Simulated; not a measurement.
# LiBr: thermal expansion from first principles

LiBr in the cubic space group Fm3̄m; a = 5.310 Å. Computed with LDA phonons in the quasi-harmonic approximation.

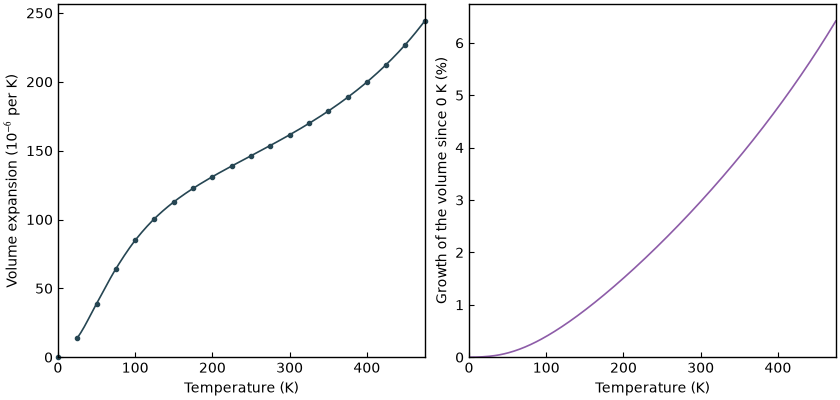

At 300 K the volume grows by 161.5 × 10⁻⁶ per kelvin, which is 53.8 × 10⁻⁶ for a length. From 0 to 475 K the volume grows by 6.42 % in all. These are quasi-harmonic values: phonons at several volumes, no other anharmonic effects.

Measured cost of this study's runs, whether or not they are used above (unnamed code, LDA, LiBr, 2 atoms), all on 4 threads of Intel Xeon Platinum 8259CL at 2.50GHz (Skylake/Cascade Lake), shared host:

| run | k-mesh | cutoff | q-mesh | runs | wall time |
| --- | --- | --- | --- | --- | --- |
| SCF | 6×6×6 | 420 eV | – | 1 | 4.5 s |
| cell relaxation | 8×8×8 | 420 eV | – | 3 | 0.83 to 5.3 s each |
| DFPT phonons and thermal expansion | 8×8×8 | 487.2 eV | 2×2×2 | 1 | 82 s |
